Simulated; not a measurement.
# Resistance of the fcc Cu(111) / fcc Pt(111) interface, part 2 of 3

Aim: the specific resistance of the fcc Cu(111) / fcc Pt(111) interface. Experiment: current-perpendicular-to-plane resistances of sputtered multilayers at 4.2 K give 2AR = 1.5 ± 0.1 fΩ m² (J. Bass, CPP magnetoresistance of magnetic multilayers: a critical review, arXiv:1511.07387 (2015), Table 10). Those interfaces are textured, rough and intermixed over some layers.

unnamed code; plane-wave DFT, PBE, PAW files; ballistic transport by layer matching (Landauer), zero bias (the session's first sound run).

So far, transmission per spin nearest the Fermi level: step 2 (transmission: PBE) 0.639.

### 6. Transmission: LDA

The functional changes to LDA at the same atoms, which shifts d bands against the Fermi level. To save time only the energies from -0.06 to 0.06 eV are solved. The mesh is 54×54 and the cutoff, the files' own for this level, 420 eV.

This step: plane-wave DFT, LDA, PAW files; ballistic transport by layer matching (Landauer), zero bias.

input.yaml

```yaml
crystal:
  lattice:
    - [2.6646470521, 0.0, 0.0]
    - [-1.332323526, 2.3076520392, 0.0]
    - [0.0, 0.0, 39.3568880088]
  atoms:
    - { symbol: Cu, position: [0.0, 0.0, 0.025408513] }
    - { symbol: Cu, position: [0.3333333333, 0.6666666667, 0.0742085026] }
    - { symbol: Cu, position: [0.6666666667, 0.3333333333, 0.1230084922] }
    - { symbol: Cu, position: [0.0, 0.0, 0.1718084819] }
    - { symbol: Cu, position: [0.3333333333, 0.6666666667, 0.2206084715] }
    - { symbol: Cu, position: [0.6666666667, 0.3333333333, 0.2694084611] }
    - { symbol: Cu, position: [0.0, 0.0, 0.3182084507] }
    - { symbol: Cu, position: [0.3333333333, 0.6666666667, 0.3670084404] }
    - { symbol: Cu, position: [0.6666666667, 0.3333333333, 0.41580843] }
    - { symbol: Pt, position: [0.0, 0.0, 0.4713639855] }
    - { symbol: Pt, position: [0.3333333333, 0.6666666667, 0.533675107] }
    - { symbol: Pt, position: [0.6666666667, 0.3333333333, 0.5959862285] }
    - { symbol: Pt, position: [0.0, 0.0, 0.65829735] }
    - { symbol: Pt, position: [0.3333333333, 0.6666666667, 0.7206084715] }
    - { symbol: Pt, position: [0.6666666667, 0.3333333333, 0.782919593] }
    - { symbol: Pt, position: [0.0, 0.0, 0.8452307145] }
    - { symbol: Pt, position: [0.3333333333, 0.6666666667, 0.9075418359] }
    - { symbol: Pt, position: [0.6666666667, 0.3333333333, 0.9698529574] }
kpoints:
  mp_grid: { grid: [16, 16, 1] }
hamiltonian:
  xc: lda
scf:
  occupations: { method: fermi_dirac, width: 0.1 }
output:
  transmission:
    leads: [[3, 4], [12, 13]]
    kmesh: [54, 54]
    e_range: [-0.06, 0.06]
    de: 0.04
  write_potential: true
  write_density: true
  volumetric_format: npy
```

Run with:

```bash
$ dft run input.yaml --threads 4 --pin off --max-ram 15360MiB --backend cpu --events-out ev --progress --plain --runs-dir out
```

Numbers of over 12 decimals in the logs are rounded to 6 here.

Output:

```text
[...]
Crystal: 18 atoms, lattice volume = 242.009 Å³
Basis set: ecut = 420 eV, 4817 PW (Γ)
Bands: 200, of which v1, the nominal top of the filled ones, is band 167 counted from 1 (166 counted from 0)
Symmetry: 12 space group operations
[...]
k-points: 30 of 256
[...]
SCF iter   1: F=—  HF=-169205.764289 eV  |F-HF|=—  |Δ(HF+E_count)|=         —  Δρ=1.71e-2  dr2=5.00e0  ethr=1.77e-3  ⟨swp⟩=5.1  Hψ=19502  notcnv=0  defer=358
[...]
SCF iter  12: F=-169205.628586 eV  HF=-169205.628586 eV  |F-HF|=6.51e-8  |Δ(HF+E_count)|=   1.28e-8  Δρ=1.75e-6  dr2=6.71e-8  ethr=3.00e-11  ⟨swp⟩=7.7  Hψ=19553  notcnv=0
SCF 1 converged in 12 iterations: F = -169205.628586 eV  dr2 = 6.71e-8
[...]
transmission: 922 of 9214 steps passed
transmission: 1850 of 9214 steps passed
[...]
transmission: 9214 of 9214 steps passed
SCF converged after 12 iterations
Free energy (F): -169205.628586 eV
[...]
Internal energy: -169205.148862 eV  (E = F + TS)
E sigma→0 (E₀):  -169205.388724 eV
Entropy (-TS):   -0.479724 eV (-26.651 meV/atom)
Fermi energy:    20.062403 eV
[...]
--- Band table (eV; the first three rows and the last of 30) ---
  k-point 0: bands = [... 163 lower, 18.8078, 18.9031, 18.9031, 19.0443, 19.0443, 19.0944, 19.2324, 19.2324, ... 29 higher]
  k-point 1: bands = [... 163 lower, 18.7407, 18.8175, 18.8677, 19.0262, 19.0541, 19.1128, 19.2231, 19.4106, ... 29 higher]
  k-point 2: bands = [... 163 lower, 18.6273, 18.7589, 18.8576, 18.9588, 19.1827, 19.1874, 19.3415, 19.4241, ... 29 higher]
  k-point 29: bands = [... 163 lower, 21.7825, 22.2009, 22.6885, 22.9674, 23.0571, 23.2363, 23.4146, 23.8066, ... 29 higher]
--- Transmission ---
  basis      : 55 plane waves across, 34 finite elements along
  points     : 271, standing for a mesh of 54 x 54
[...]
channels       : 8.799726e-1 a spin
[...]
slowest decay  : 0.1248 /Å at (0.3889, 0.1667)
[...]
channels       : 1.082305e0 a spin
[...]
slowest decay  : 0.0363 /Å at (0.2037, 0.1667)
  junction   : crystal 0 to crystal 1, 8.94 to 26.44 Å
    transmission   : 6.389637e-1 a spin
[...]
```

The job ended after 69 s (4 threads of Arm Neoverse V1, shared host; peak memory 1.8 GiB; 4.4 min of CPU time).

Numbers from this step:

* free energy: -169205.6286 eV
* energy at zero smearing: -169205.3887 eV
* Fermi energy: 20.06 eV
* step of the lead's potential: 1.7 meV
* step of the upper lead's potential: 2.3 meV

Per spin. The transmission, zone mean by energy, zero at the Fermi level:

| energy (eV) | transmission, zone mean |
| --- | --- |
| -0.0600 | 0.649 |
| -0.0200 | 0.639 |
| 0.0200 | 0.634 |
| 0.0600 | 0.621 |

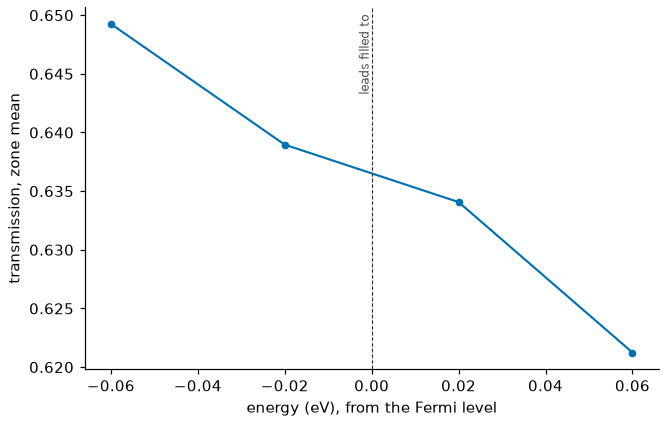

Transmission, zone mean, plotted against energy.

Over the solved energies the transmission per spin lies between 0.621 and 0.649, out of 0.886 channels of the lead on average (up to 0.907).

### 7. Resistance: LDA

This step: plane-wave DFT, LDA, PAW files; ballistic transport by layer matching (Landauer), zero bias; specific resistance of one interface, 1/T less the mean of the leads' 1/N.

This step gave:

```yaml
area_resistance: 0.4398 fΩ m²
t_over_the_leads_mean_channel_count: 0.6400
twice_the_interface_resistance_2ar_or_2ar_star_for_magnets: 0.8795 fΩ m²
```

Twice the interface resistance is 0.880 fΩ m² here, against 0.864 in the first run; 64.0 % of the two leads' mean channel count pass, 64.8 % before.

### 8. Transmission: r2SCAN, cutoff 500 eV

The same with r2SCAN, the dearer rung. To save time only the energies from -0.06 to 0.06 eV are solved. The mesh is 54×54 and the cutoff, the files' own for this level, 500 eV.

This step: plane-wave DFT, r2SCAN, PAW files; ballistic transport by layer matching (Landauer), zero bias.

Edit input.yaml of step 6 so:

```diff
@@ -27,3 +27,3 @@
 hamiltonian:
-  xc: lda
+  xc: r2scan
 scf:
```

Total energies of two functionals don't compare. The cutoff isn't typed and follows the default for these files.

Output:

```text
[...]
Crystal: 18 atoms, lattice volume = 242.009 Å³
Basis set: ecut = 500 eV, 6095 PW (Γ), exchange–correlation on 80×80×1152 points (64 copies of the dense FFT grid, shifted against one another)
Bands: 200, of which v1, the nominal top of the filled ones, is band 167 counted from 1 (166 counted from 0)
Symmetry: 12 space group operations
[...]
k-points: 30 of 256
[...]
SCF iter   1: F=—  HF=-172511.996256 eV  |F-HF|=—  |Δ(HF+E_count)|=         —  Δρ=3.13e-2  dr2=4.59e0  dr2_τ=1.50e-1  ethr=1.77e-3  ⟨swp⟩=5.1  Hψ=19785  notcnv=0  defer=346
[...]
SCF iter  17: F=-172511.791516 eV  HF=-172511.791516 eV  |F-HF|=7.65e-8  |Δ(HF+E_count)|=   5.51e-8  Δρ=3.13e-6  dr2=9.91e-8  dr2_τ=3.02e-9  ethr=3.00e-11  ⟨swp⟩=7.5  Hψ=24173  notcnv=0
SCF 1 converged in 17 iterations: F = -172511.791516 eV  dr2 = 9.91e-8
[...]
transmission: 956 of 9485 steps passed
transmission: 1904 of 9485 steps passed
[...]
transmission: 9485 of 9485 steps passed
SCF converged after 17 iterations
Free energy (F): -172511.791516 eV
[...]
Internal energy: -172511.350854 eV  (E = F + TS)
E sigma→0 (E₀):  -172511.571185 eV
Entropy (-TS):   -0.440661 eV (-24.481 meV/atom)
Fermi energy:    20.226659 eV
[...]
--- Band table (eV; the first three rows and the last of 30) ---
  k-point 0: bands = [... 163 lower, 18.9079, 18.9503, 18.9503, 19.0978, 19.0978, 19.2916, 19.2924, 19.2924, ... 29 higher]
  k-point 1: bands = [... 163 lower, 18.7841, 18.8685, 18.9154, 19.0795, 19.1201, 19.2046, 19.2826, 19.5050, ... 29 higher]
  k-point 2: bands = [... 163 lower, 18.7046, 18.8104, 18.9336, 19.0134, 19.2418, 19.2969, 19.4443, 19.4898, ... 29 higher]
  k-point 29: bands = [... 163 lower, 22.0377, 22.4596, 22.9514, 23.2650, 23.3841, 23.5614, 23.7450, 24.2140, ... 29 higher]
--- Transmission ---
  basis      : 61 plane waves across, 35 finite elements along
  points     : 271, standing for a mesh of 54 x 54
[...]
channels       : 8.799726e-1 a spin
[...]
slowest decay  : 0.1023 /Å at (0.3889, 0.1667)
[...]
channels       : 1.042181e0 a spin
[...]
slowest decay  : 0.0336 /Å at (0.3704, 0.2407)
  junction   : crystal 0 to crystal 1, 8.94 to 26.44 Å
    transmission   : 6.233247e-1 a spin
[...]
```

It took 2.2 min on 4 threads; peak memory 2.5 GiB.

This step gave:

| Quantity | Value |
| --- | --- |
| free energy | -172511.7915 eV |
| energy at zero smearing | -172511.5712 eV |
| Fermi energy | 20.23 eV |
| step of the lead's potential | 1.3 meV |
| step of the upper lead's potential | 2.1 meV |

Per spin. Transmission, zone mean against energy, zero at the Fermi level:

| energy (eV) | transmission, zone mean |
| --- | --- |
| -0.0600 | 0.637 |
| -0.0200 | 0.623 |
| 0.0200 | 0.621 |
| 0.0600 | 0.615 |

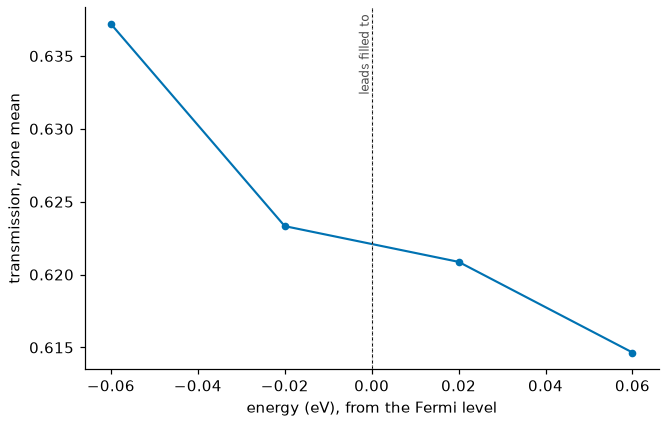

Transmission, zone mean against energy.

Over the solved energies the transmission per spin lies between 0.615 and 0.637, out of 0.888 channels of the lead on average (up to 0.909).

### 9. Resistance: r2SCAN

This step: plane-wave DFT, r2SCAN, PAW files; ballistic transport by layer matching (Landauer), zero bias; specific resistance of one interface, 1/T less the mean of the leads' 1/N.

This step gave:

- area resistance: 0.4489 fΩ m²
- T over the leads' mean channel count: 0.6422
- twice the interface resistance (2AR, or 2AR* for magnets): 0.8979 fΩ m²

Twice the interface resistance is 0.898 fΩ m² here, against 0.864 in the first run; 64.2 % of the two leads' mean channel count pass, 64.8 % before.

### 10. Transmission: PBE on the lower metal's lattice, k-mesh 17×17×1, in plane spacing 2.5562 Å

The common lattice is now the lower metal's own, which puts all the misfit on the upper one. To save time only the energies from -0.06 to 0.06 eV are solved. The mesh is 56×56 and the cutoff, the files' own for this level, 420 eV.

This step: plane-wave DFT, PBE, PAW files; ballistic transport by layer matching (Landauer), zero bias.

The cell differs from the one that the last finished run ended in (a 2.665 → 2.556 Å, b 2.665 → 2.556 Å, c 39.357 → 42.768 Å).

input.yaml

```yaml
crystal:
  lattice:
    - [2.5561627297, 0.0, 0.0]
    - [-1.2780813649, 2.2137018601, 0.0]
    - [0.0, 0.0, 42.7684133775]
  atoms:
    - { symbol: Cu, position: [0.0, 0.0, 0.0233817418] }
    - { symbol: Cu, position: [0.3333333333, 0.6666666667, 0.0721817315] }
    - { symbol: Cu, position: [0.6666666667, 0.3333333333, 0.1209817211] }
    - { symbol: Cu, position: [0.0, 0.0, 0.1697817107] }
    - { symbol: Cu, position: [0.3333333333, 0.6666666667, 0.2185817003] }
    - { symbol: Cu, position: [0.6666666667, 0.3333333333, 0.26738169] }
    - { symbol: Cu, position: [0.0, 0.0, 0.3161816796] }
    - { symbol: Cu, position: [0.3333333333, 0.6666666667, 0.3649816692] }
    - { symbol: Cu, position: [0.6666666667, 0.3333333333, 0.4137816588] }
    - { symbol: Pt, position: [0.0, 0.0, 0.4693372144] }
    - { symbol: Pt, position: [0.3333333333, 0.6666666667, 0.5316483359] }
    - { symbol: Pt, position: [0.6666666667, 0.3333333333, 0.5939594574] }
    - { symbol: Pt, position: [0.0, 0.0, 0.6562705788] }
    - { symbol: Pt, position: [0.3333333333, 0.6666666667, 0.7185817003] }
    - { symbol: Pt, position: [0.6666666667, 0.3333333333, 0.7808928218] }
    - { symbol: Pt, position: [0.0, 0.0, 0.8432039433] }
    - { symbol: Pt, position: [0.3333333333, 0.6666666667, 0.9055150648] }
    - { symbol: Pt, position: [0.6666666667, 0.3333333333, 0.9678261863] }
kpoints:
  mp_grid: { grid: [17, 17, 1] }
hamiltonian:
  xc: pbe
scf:
  occupations: { method: fermi_dirac, width: 0.1 }
output:
  transmission:
    leads: [[3, 4], [12, 13]]
    kmesh: [56, 56]
    e_range: [-0.06, 0.06]
    de: 0.04
  write_potential: true
  write_density: true
  volumetric_format: npy
```

Output:

```text
[...]
Crystal: 18 atoms, lattice volume = 242.009 Å³
Basis set: ecut = 420 eV, 4817 PW (Γ)
Bands: 200, of which v1, the nominal top of the filled ones, is band 167 counted from 1 (166 counted from 0)
Symmetry: 12 space group operations
[...]
k-points: 33 of 289
[...]
SCF iter   1: F=—  HF=-172330.571102 eV  |F-HF|=—  |Δ(HF+E_count)|=         —  Δρ=1.50e-2  dr2=2.58e1  ethr=1.77e-3  ⟨swp⟩=5.0  Hψ=22140  notcnv=0  defer=379
[...]
SCF iter  11: F=-172330.442315 eV  HF=-172330.442315 eV  |F-HF|=4.83e-8  |Δ(HF+E_count)|=   4.28e-8  Δρ=3.53e-6  dr2=3.98e-8  ethr=3.00e-11  ⟨swp⟩=7.7  Hψ=26379  notcnv=0
SCF 1 converged in 11 iterations: F = -172330.442315 eV  dr2 = 3.98e-8
[...]
transmission: 1046 of 10440 steps passed
transmission: 2088 of 10440 steps passed
[...]
transmission: 10440 of 10440 steps passed
SCF converged after 11 iterations
Free energy (F): -172330.442315 eV
[...]
Internal energy: -172329.995941 eV  (E = F + TS)
E sigma→0 (E₀):  -172330.219128 eV
Entropy (-TS):   -0.446374 eV (-24.799 meV/atom)
Fermi energy:    20.425853 eV
[...]
--- Band table (eV; the first three rows and the last of 33) ---
  k-point 0: bands = [... 163 lower, 19.7826, 19.8249, 19.8249, 19.8908, 19.8908, 19.9777, 19.9777, 20.0863, ... 29 higher]
  k-point 1: bands = [... 163 lower, 19.6559, 19.7115, 19.7483, 19.7626, 19.8400, 19.8882, 19.9383, 20.0432, ... 29 higher]
  k-point 2: bands = [... 163 lower, 19.5314, 19.5779, 19.6000, 19.6395, 19.7014, 19.8254, 19.9678, 19.9784, ... 29 higher]
  k-point 32: bands = [... 163 lower, 23.1435, 23.2338, 23.3699, 23.6148, 23.9076, 24.2379, 24.5628, 24.9178, ... 29 higher]
--- Transmission ---
  basis      : 55 plane waves across, 36 finite elements along
  points     : 290, standing for a mesh of 56 x 56
[...]
channels       : 8.007015e-1 a spin
[...]
slowest decay  : 0.0218 /Å at (0.0714, 0.0357)
[...]
channels       : 9.945791e-1 a spin
[...]
slowest decay  : 0.0171 /Å at (0.3036, 0.0536)
  junction   : crystal 0 to crystal 1, 9.69 to 28.70 Å
    transmission   : 5.607641e-1 a spin
[...]
```

Elapsed: 67 s, on 4 threads; peak memory 1.9 GiB.

Numbers from this step:

| Property | Result |
| --- | --- |
| free energy | -172330.4423 eV |
| energy at zero smearing | -172330.2191 eV |
| Fermi energy | 20.43 eV |
| cell area | 5.659 Å² |
| step of the lead's potential | 7.9 meV |
| step of the upper lead's potential | 1.4 meV |

Per spin. Transmission, zone mean against energy, zero at the Fermi level:

| energy (eV) | transmission, zone mean |
| --- | --- |
| -0.0600 | 0.567 |
| -0.0200 | 0.561 |
| 0.0200 | 0.561 |
| 0.0600 | 0.556 |

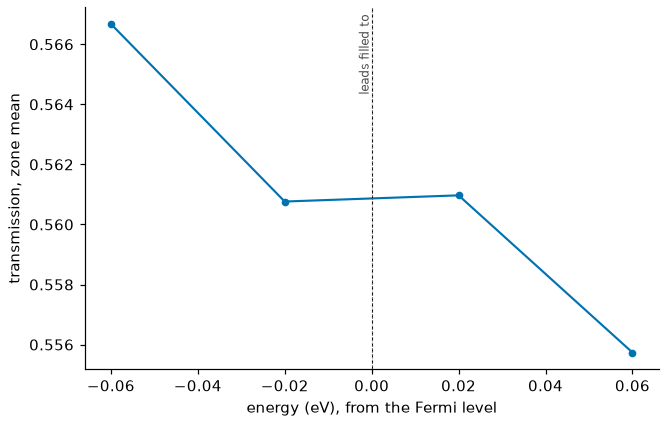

Transmission, zone mean against energy.

Over the solved energies the transmission per spin lies between 0.556 and 0.567, out of 0.803 channels of the lead on average (up to 0.805).

### 11. Resistance: PBE on the lower metal's lattice

This step: plane-wave DFT, PBE, PAW files; ballistic transport by layer matching (Landauer), zero bias; specific resistance of one interface, 1/T less the mean of the leads' 1/N.

This step gave:

```
area resistance                                           : 0.4761 fΩ m²
T over the leads' mean channel count                      : 0.6277
twice the interface resistance (2AR, or 2AR* for magnets) : 0.9521 fΩ m²
```

Twice the interface resistance is 0.952 fΩ m² here, against 0.864 in the first run; 62.8 % of the two leads' mean channel count pass, 64.8 % before.

### 12. Transmission: PBE on the upper metal's lattice, k-mesh 15×15×1, in plane spacing 2.7731 Å

And the upper metal's lattice, which puts it on the lower one. To save time only the energies from -0.06 to 0.06 eV are solved. The mesh is 50×50 and the cutoff, the files' own for this level, 420 eV.

This step: plane-wave DFT, PBE, PAW files; ballistic transport by layer matching (Landauer), zero bias.

The cell differs from the one that the last finished run ended in (a 2.556 → 2.773 Å, b 2.556 → 2.773 Å, c 42.768 → 36.338 Å).

input.yaml

```yaml
crystal:
  lattice:
    - [2.7731313745, 0.0, 0.0]
    - [-1.3865656872, 2.4016022183, 0.0]
    - [0.0, 0.0, 36.337851602]
  atoms:
    - { symbol: Cu, position: [0.0, 0.0, 0.0275195136] }
    - { symbol: Cu, position: [0.3333333333, 0.6666666667, 0.0763195032] }
    - { symbol: Cu, position: [0.6666666667, 0.3333333333, 0.1251194928] }
    - { symbol: Cu, position: [0.0, 0.0, 0.1739194824] }
    - { symbol: Cu, position: [0.3333333333, 0.6666666667, 0.2227194721] }
    - { symbol: Cu, position: [0.6666666667, 0.3333333333, 0.2715194617] }
    - { symbol: Cu, position: [0.0, 0.0, 0.3203194513] }
    - { symbol: Cu, position: [0.3333333333, 0.6666666667, 0.3691194409] }
    - { symbol: Cu, position: [0.6666666667, 0.3333333333, 0.4179194306] }
    - { symbol: Pt, position: [0.0, 0.0, 0.4734749861] }
    - { symbol: Pt, position: [0.3333333333, 0.6666666667, 0.5357861076] }
    - { symbol: Pt, position: [0.6666666667, 0.3333333333, 0.5980972291] }
    - { symbol: Pt, position: [0.0, 0.0, 0.6604083506] }
    - { symbol: Pt, position: [0.3333333333, 0.6666666667, 0.7227194721] }
    - { symbol: Pt, position: [0.6666666667, 0.3333333333, 0.7850305935] }
    - { symbol: Pt, position: [0.0, 0.0, 0.847341715] }
    - { symbol: Pt, position: [0.3333333333, 0.6666666667, 0.9096528365] }
    - { symbol: Pt, position: [0.6666666667, 0.3333333333, 0.971963958] }
kpoints:
  mp_grid: { grid: [15, 15, 1] }
hamiltonian:
  xc: pbe
scf:
  occupations: { method: fermi_dirac, width: 0.1 }
output:
  transmission:
    leads: [[3, 4], [12, 13]]
    kmesh: [50, 50]
    e_range: [-0.06, 0.06]
    de: 0.04
  write_potential: true
  write_density: true
  volumetric_format: npy
```

Output:

```text
[...]
Crystal: 18 atoms, lattice volume = 242.009 Å³
Basis set: ecut = 420 eV, 4741 PW (Γ)
Bands: 200, of which v1, the nominal top of the filled ones, is band 167 counted from 1 (166 counted from 0)
Symmetry: 12 space group operations
[...]
k-points: 27 of 225
[...]
SCF iter   1: F=—  HF=-172332.575715 eV  |F-HF|=—  |Δ(HF+E_count)|=         —  Δρ=6.33e-3  dr2=2.17e0  ethr=1.77e-3  ⟨swp⟩=5.0  Hψ=17009  notcnv=0  defer=372
[...]
SCF iter  12: F=-172332.563536 eV  HF=-172332.563536 eV  |F-HF|=2.31e-8  |Δ(HF+E_count)|=   5.97e-9  Δρ=1.25e-6  dr2=2.38e-8  ethr=3.00e-11  ⟨swp⟩=1.2  Hψ=10912  notcnv=0
SCF 1 converged in 12 iterations: F = -172332.563536 eV  dr2 = 2.38e-8
[...]
transmission: 751 of 7488 steps passed
transmission: 1499 of 7488 steps passed
[...]
transmission: 7488 of 7488 steps passed
SCF converged after 12 iterations
Free energy (F): -172332.563536 eV
[...]
Internal energy: -172332.018683 eV  (E = F + TS)
E sigma→0 (E₀):  -172332.291110 eV
Entropy (-TS):   -0.544853 eV (-30.270 meV/atom)
Fermi energy:    20.475954 eV
[...]
--- Band table (eV; the first three rows and the last of 27) ---
  k-point 0: bands = [... 163 lower, 19.0085, 19.0375, 19.0873, 19.0873, 19.2565, 19.2565, 19.5736, 19.5736, ... 29 higher]
  k-point 1: bands = [... 163 lower, 18.9418, 19.0246, 19.0665, 19.1272, 19.2675, 19.3337, 19.4506, 19.5885, ... 29 higher]
  k-point 2: bands = [... 163 lower, 18.9636, 19.0597, 19.1623, 19.2310, 19.3173, 19.6190, 19.7934, 19.8337, ... 29 higher]
  k-point 26: bands = [... 163 lower, 22.1839, 22.1855, 22.4988, 22.4988, 22.5152, 22.8664, 22.8664, 23.5303, ... 29 higher]
--- Transmission ---
  basis      : 61 plane waves across, 32 finite elements along
  points     : 234, standing for a mesh of 50 x 50
[...]
channels       : 9.376000e-1 a spin
[...]
slowest decay  : 0.1129 /Å at (0.3800, 0.2000)
[...]
channels       : 1.824800e0 a spin
[...]
slowest decay  : 0.0401 /Å at (0.3600, 0.2800)
  junction   : crystal 0 to crystal 1, 8.28 to 24.43 Å
    transmission   : 6.969169e-1 a spin
[...]
```

Wall time 70 s (4 threads); peak memory 1.7 GiB; 4.4 min of CPU time.

This step gave:

```yaml
free_energy: -172332.5635 eV
energy_at_zero_smearing: -172332.2911 eV
fermi_energy: 20.48 eV
cell_area: 6.660 Å²
step_of_the_lead_s_potential: 6.3 meV
step_of_the_upper_lead_s_potential: 2 meV
```

Per spin. Transmission, zone mean against energy, zero at the Fermi level:

| energy (eV) | transmission, zone mean |
| --- | --- |
| -0.0600 | 0.707 |
| -0.0200 | 0.697 |
| 0.0200 | 0.678 |
| 0.0600 | 0.660 |

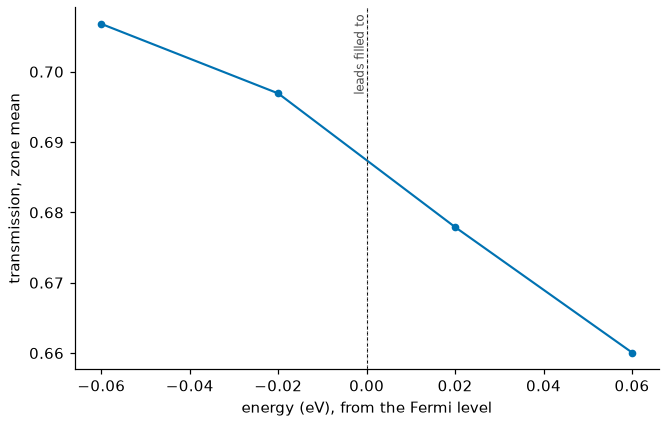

Transmission, zone mean against energy.

Over the solved energies the transmission per spin lies between 0.660 and 0.707, out of 0.940 channels of the lead on average (up to 0.947).

### 13. Resistance: PBE on the upper metal's lattice

This step: plane-wave DFT, PBE, PAW files; ballistic transport by layer matching (Landauer), zero bias; specific resistance of one interface, 1/T less the mean of the leads' 1/N.

Numbers from this step:

```
area resistance                                           : 0.5486 fΩ m²
T over the leads' mean channel count                      : 0.5132
twice the interface resistance (2AR, or 2AR* for magnets) : 1.097 fΩ m²
```

Twice the interface resistance is 1.10 fΩ m² here, against 0.864 in the first run; 51.3 % of the two leads' mean channel count pass, 64.8 % before.

(Continued in part 3 of 3.)

[Logs are printed without paths, hosts, clocks, repeated set-up lines and the standing remarks that a program may print on its own settings, such as how far it seeks lower states.]

[Hosts, paths, dates, database ids (printed as entryN), source tags and the programs' standing remarks are cut or masked in the printed files.]
